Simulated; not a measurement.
# BH (triplet): one geometry, many settings

What do other methods and options give for BH (triplet) at this geometry, and how long do they take?

Computed with an electronic-structure code, Gaussian basis. Level: the settings change from run to run.

18 further runs of the same task are left out: 8 that didn't finish, 10 set aside as unsound or not needed.

## Step 1: The system

The geometry is a PBE0/def2-TZVPD stationary point (not a proven minimum) of the parent state, kept for this charge and spin.

2 atoms, charge 0, spin multiplicity 3.

Atoms are counted from 1 here; the program's logs count them from 0.

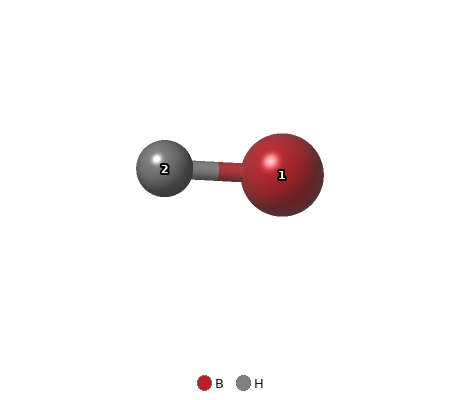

The structure; boron red, hydrogen grey; atoms are numbered from 1 in the order of the file.

Geometry (Å):

```xyz
2
charge 0, multiplicity 3
B     0.00000    0.00000    0.00000
H     0.00000    0.00000    1.26277
```

## Step 2: BCCD on ROHF/cc-pVTZ-DK

Input file in.yaml:

```yaml
crystal:
  periodic: [false, false, false]
  atoms:
    - {symbol: B, position_ang: [0.000000, 0.000000, 0.000000]}
    - {symbol: H, position_ang: [0.000000, 0.000000, 1.262771]}
basis:
  gaussian: {orbitals: cc-pVTZ-DK}
magnetization: {spin_polarized: false, initial_magnetization: 2}
correlation: {method: bccd, electrons: all}
scf: {lower_state_search: off}
output: {forces: true}
```

Started as:

```console
> dft run in.yaml --threads 1 --pin off --events-out ev --progress --plain --max-ram 2393MiB
```

Standard output (excerpt; [...] marks lines left out):

```text
Functional definition: HF
  name "HF"
  cite "Fock, Z. Phys. 61, 126 (1930) doi:10.1007/BF01340294"
  parent pbe
[...]
253 factors; integrals over basis functions are off by at most 9.1e-4 eV
[...]
mean field -683.52526955 eV, -25.1190903458 hartree, gradient 3.7e-6 eV, S^2 2.000000; 0 other end points of the search recorded, 0 dependent functions left out
reference -683.52526955 eV, -25.1190903458 hartree; 4, 2 occupied and 40, 42 virtual orbitals, 253 factors
second order -1.63175033 eV of doubles, -0.02524736 eV of singles
cycle   1  -1.93595740 eV  change   -2.8e-1 eV  update   4.2e-2
[...]
cycle  11  -2.06456072 eV  change   -3.4e-7 eV  update   7.3e-7
[...]
Total energy: -685.58983027 eV, -25.1949615530 hartree
Relativity: scalar
Atom 0 at     0.000000     0.000000     0.000000 Å, force     0.000000     0.000000     1.535456 eV/Å
Atom 1 at     0.000000     0.000000     1.262771 Å, force    -0.000000     0.000000    -1.535456 eV/Å
Dipole moment:    -0.000000    -0.000000     0.043186 e Å
Checks for a lower state left out: starts, cluster_reference, orbital_swaps, neighbouring_geometries, increment
```

Run time: 1.4 s. Hardware: 1 thread of Arm Neoverse V2, shared host.

From the report: correlation -2.0646 eV; largest double amplitude 0.05.

## Step 3: CCSD on UHF/def2-mTZVP

Input file in.yaml:

```yaml
crystal:
  periodic: [false, false, false]
  atoms:
    - {symbol: B, position_ang: [0.000000, 0.000000, 0.000000]}
    - {symbol: H, position_ang: [0.000000, 0.000000, 1.262771]}
basis:
  gaussian: {orbitals: def2-mTZVP}
magnetization: {spin_polarized: true, initial_magnetization: 2}
correlation: {method: ccsd, electrons: valence}
```

The command is unchanged.

Standard output (excerpt; [...] marks lines left out):

```text
Functional definition: HF
  name "HF"
  cite "Fock, Z. Phys. 61, 126 (1930) doi:10.1007/BF01340294"
  parent pbe
[...]
210 factors; integrals over basis functions are off by at most 1.1e-3 eV
[...]
mean field -683.30278300 eV, -25.1109141158 hartree, gradient 6.2e-6 eV, S^2 2.001442; 2 other end points of the search recorded, 0 dependent functions left out
1 core orbitals not correlated: weight in the atoms' cores, before any rotation towards them, 1.000 or more for the frozen orbitals, at most 0.000 for the correlated occupied ones
reference -683.30278300 eV, -25.1109141158 hartree; 3, 1 occupied and 18, 20 virtual orbitals, 210 factors
second order -0.95255094 eV of doubles, -0.00000000 eV of singles
cycle   1  -1.17136720 eV  change   -2.2e-1 eV  update   4.0e-2
[...]
cycle  10  -1.30091774 eV  change    4.1e-6 eV  update   1.8e-6
Total energy: -684.60370074 eV, -25.1587219611 hartree
```

Wall time 0.21 s (1 thread of Arm Neoverse V2, shared host).

From the report: ⟨S²⟩ of the determinant 2.001 (pure triplet: 2.00); correlation -1.3009 eV; T1 0.019; largest double amplitude 0.04.

## Step 4: CCSDT/6-31++G**

Input file in.yaml:

```yaml
crystal:
  periodic: [false, false, false]
  atoms:
    - {symbol: B, position_ang: [0.000000, 0.000000, 0.000000]}
    - {symbol: H, position_ang: [0.000000, 0.000000, 1.262771]}
basis:
  gaussian: {orbitals: "6-31++G**"}
magnetization: {spin_polarized: true, initial_magnetization: 2}
hamiltonian: {xc: {name: PBE}}
correlation: {method: ccsdt, electrons: valence}
accuracy: high
```

Same command.

Standard output (excerpt; [...] marks lines left out):

```text
Functional definition: PBE
  name "PBE"
  cite "Perdew, Burke & Ernzerhof, Phys. Rev. Lett. 77, 3865 (1996) doi:10.1103/PhysRevLett.77.3865"
  parent pbe
[...]
416 factors; integrals over basis functions are off by at most 2.8e-9 eV
[...]
mean field -685.67808081 eV, -25.1982047004 hartree, gradient 1.5e-8 eV, S^2 2.000769; 2 other end points of the search recorded, 0 dependent functions left out
1 core orbitals not correlated: weight in the atoms' cores, before any rotation towards them, 1.000 or more for the frozen orbitals, at most 0.000 for the correlated occupied ones
reference -683.06922681 eV, -25.1023310843 hartree; 3, 1 occupied and 21, 23 virtual orbitals, 416 factors
second order -1.17825798 eV of doubles, -0.06704676 eV of singles
cycle   1  -1.47679688 eV  change   -2.3e-1 eV  update   3.7e-2
[...]
cycle  20  -1.60724998 eV  change   4.1e-11 eV  update  4.4e-10
Total energy: -684.67647679 eV, -25.1613964318 hartree
```

It took 1.7 s on 1 thread of Arm Neoverse V2, shared host.

From the report: ⟨S²⟩ of the determinant 2.001 (pure triplet: 2.00); correlation -1.6072 eV; T1 0.018; largest double amplitude 0.04. The orbitals are Kohn-Sham ones, so correlation energy and T1 don't compare with those on Hartree-Fock orbitals.

## Step 5: CISD/6-31++G**

Input file in.yaml:

```yaml
crystal:
  periodic: [false, false, false]
  atoms:
    - {symbol: B, position_ang: [0.000000, 0.000000, 0.000000]}
    - {symbol: H, position_ang: [0.000000, 0.000000, 1.262771]}
basis:
  gaussian: {orbitals: "6-31++G**"}
magnetization: {spin_polarized: false, initial_magnetization: 2}
hamiltonian: {pseudopotentials: {relativity: none}}
correlation: {active_space: {ras: {orbitals: [2, 2, 21], electrons: 6, max_holes: 2, max_particles: 2}, fixed_orbitals: true}}
output: {forces: true}
```

Same command.

Standard output (excerpt; [...] marks lines left out):

```text
Functional definition: HF
  name "HF"
  cite "Fock, Z. Phys. 61, 126 (1930) doi:10.1007/BF01340294"
  parent pbe
[...]
222 factors; integrals over basis functions are off by at most 1.8e-3 eV
[...]
mean field -683.18927472 eV, -25.1067427636 hartree, gradient 7.9e-7 eV, S^2 2.000000; 3 other end points of the search recorded, 0 dependent functions left out
reference -683.18927472 eV, -25.1067427636 hartree; 4, 2 occupied and 21, 23 virtual orbitals, 222 factors
state -684.79335573 eV, -25.1656916534 hartree
[...]
Total energy: -684.79335573 eV, -25.1656916534 hartree
Atom 0 at     0.000000     0.000000     0.000000 Å, force    -0.000000    -0.000000     1.545717 eV/Å
Atom 1 at     0.000000     0.000000     1.262771 Å, force     0.000000     0.000000    -1.545717 eV/Å
Dipole moment:    -0.000000    -0.000000     0.037192 e Å
```

Run time: 0.57 s. Hardware: 1 thread of Arm Neoverse V2, shared host.

From the report: 5,434 determinants.

## Step 6: CCSDT(Q)/B/def2-TZVP

Input file in.yaml:

```yaml
crystal:
  periodic: [false, false, false]
  atoms:
    - {symbol: B, position_ang: [0.000000, 0.000000, 0.000000]}
    - {symbol: H, position_ang: [0.000000, 0.000000, 1.262771]}
basis:
  gaussian: {orbitals: def2-TZVP}
magnetization: {spin_polarized: false, initial_magnetization: 2}
hamiltonian: {xc: {name: PBE0}}
correlation: {method: ccsdt_q_b, electrons: all}
```

Same command.

Standard output (excerpt; [...] marks lines left out):

```text
Functional definition: PBE0
  name "PBE0"
  cite "Adamo & Barone, J. Chem. Phys. 110, 6158 (1999) doi:10.1063/1.478522"
  cite "Perdew, Burke & Ernzerhof, Phys. Rev. Lett. 77, 3865 (1996) doi:10.1103/PhysRevLett.77.3865"
  parent pbe
[...]
423 factors; integrals over basis functions are off by at most 2.1e-7 eV
[...]
mean field -686.05539569 eV, -25.2120707664 hartree, gradient 1.8e-6 eV, S^2 2.000000; 0 other end points of the search recorded, 0 dependent functions left out
reference -683.26269468 eV, -25.1094408974 hartree; 4, 2 occupied and 33, 35 virtual orbitals, 423 factors
second order -1.81073963 eV of doubles, -0.08828026 eV of singles
cycle   1  -2.18651633 eV  change   -2.9e-1 eV  update   4.0e-2
[...]
cycle  13  -2.35088122 eV  change    4.8e-7 eV  update   2.2e-7
perturbative correction -0.00055176 eV, -0.0000202769 hartree
Total energy: -685.61412767 eV, -25.1958544658 hartree
```

Wall time 5.5 s (1 thread of Arm Neoverse V2, shared host).

From the report: correlation -2.3514 eV; T1 0.012; largest double amplitude 0.05. The orbitals are Kohn-Sham ones, so correlation energy and T1 don't compare with those on Hartree-Fock orbitals.

## Step 7: All runs side by side

```
                                  level  correlated  functions  energy (eV)    time
                BCCD on ROHF/cc-pVTZ-DK         all         44    -685.5898   1.4 s
                 CCSD on UHF/def2-mTZVP     valence         22    -684.6037  0.21 s
      CCSDT/6-31++G** (on PBE orbitals)     valence         25    -684.6765   1.7 s
                         CISD/6-31++G**         all         25    -684.7934  0.57 s
CCSDT(Q)/B/def2-TZVP (on PBE0 orbitals)         all         37    -685.6141   5.5 s
```

## Step 8: Results

```
quantity                                           value
    runs                                               5
quickest                  CCSD on UHF/def2-mTZVP, 0.21 s
 slowest  CCSDT(Q)/B/def2-TZVP (on PBE0 orbitals), 5.5 s
```

Total energies in different bases, with other cores or another treatment of relativity can't be set against each other. CCSDT(Q)/B/def2-TZVP (on PBE0 orbitals) took 26 times as long as CCSD on UHF/def2-mTZVP; the jobs differ in more than the method.
